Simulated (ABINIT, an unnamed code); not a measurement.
Two runs on Si3N4 (Fd-3m).

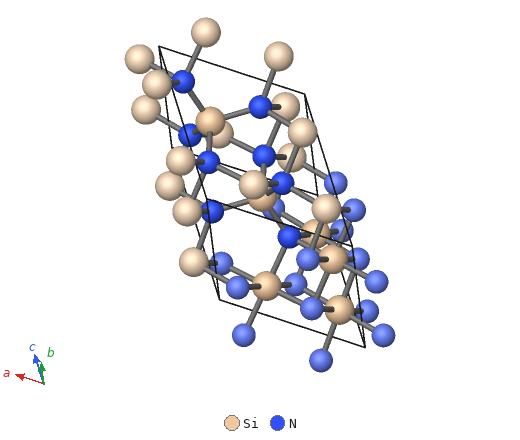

The structure (silicon light orange, nitrogen blue). Some periodic images of atoms are drawn too.

Symmetry: Fd-3m, No. 227, cubic system. The conventional cell has a = 7.787 Å, b = 7.787 Å, c = 7.787 Å, α = 90.00°, β = 90.00°, γ = 90.00°. Nearest to Si lie 6 N at 1.89 Å. Si has 4 N at 1.79 Å nearest. Nearest to N lie 4 Si at 1.79 to 1.89 Å. Farther neighbours and most contacts between anions are not listed.

```
Si N
1.0
     0.00000    3.89372    3.89372
     3.89372    0.00000    3.89372
     3.89372    3.89372    0.00000
Si N
6 8
Cartesian
  2.9203 2.9203 0.9734
  2.9203 0.9734 2.9203
  0.9734 2.9203 2.9203
  0.9734 0.9734 0.9734
  5.8406 5.8406 5.8406
  3.8937 3.8937 3.8937
  2.8624 2.8624 2.8624
  6.8719 4.8092 4.8092
  4.8092 4.8092 6.8719
  4.8092 6.8719 4.8092
  4.9251 4.9251 2.8624
  4.9251 2.8624 4.9251
  6.8719 6.8719 6.8719
  2.8624 4.9251 4.9251
```

The cell and positions are those that the Materials Project relaxed with its own functionals (PBE, PBE+U or r2SCAN), kept fixed. This is not the form that Si3N4 usually takes at ambient conditions.

The first (ABINIT, G0W0 on PBE, norm-conserving files, 4×4×4 mesh, 368 bands, screening to 212.2 eV, Godby-Needs plasmon pole) moved the gap on the mesh from 3.40 eV to 4.47 eV.

**Question.** What gap does the second give (unnamed code, G0W0 on PBE, norm-conserving files, 4×4×4 mesh, 368 bands, screening to 212.25 eV, Godby-Needs plasmon pole)?

4.49 eV, that is +0.02 eV from the first. The unnamed code solves the quasiparticle equation, where the first program linearises it; linearised, the unnamed code gives 4.493 eV. The starting gaps are 3.398 eV and 3.398 eV, so the corrections differ by +0.019 eV. No run here separates the causes.

In the G0W0 run levels were corrected at 2 k points alone, so a gap called «on the mesh» is the least over those, and an edge elsewhere would be missed.

Measured cost of this study's runs, whether or not they are used above (PBE, Si3N4, 14 atoms, k-mesh 4×4×4), on shared hosts:

| program | run | cutoff | bands | empty bands | screening cutoff | frequencies | hardware | wall time |
| --- | --- | --- | --- | --- | --- | --- | --- | --- |
| unnamed code | G0W0 | 979.6 eV | – | 336 | 212.2 eV | plasmon pole | 16 threads of Arm Neoverse N1 | 91 s |

Each time is that of one step. Some steps read the files of earlier runs, which need not all be listed here.

[Paths, hosts, dates, memory and timing lines, banners, echoed tables and standing remarks are left out of the program output.]

[Logs are printed without paths, hosts, clocks, repeated set-up lines and the standing remarks that a program may print on its own settings, such as how far it seeks lower states.]

[Runs of the session that timed out or met a known fault of the program may be left out.]

[Hosts, paths, dates, database ids (printed as entryN), source tags and the programs' standing remarks are cut or masked in the printed files.]

[G0W0 gaps are taken among the corrected bands and points alone; a level outside them can change the order at an edge.]

[Where the unnamed code stands beside ABINIT at settings called matched, ABINIT's density can come from a denser mesh and the files from another edition; pairs whose starting gaps differed by over 0.03 eV were left out, so agreement reads better than it is.]
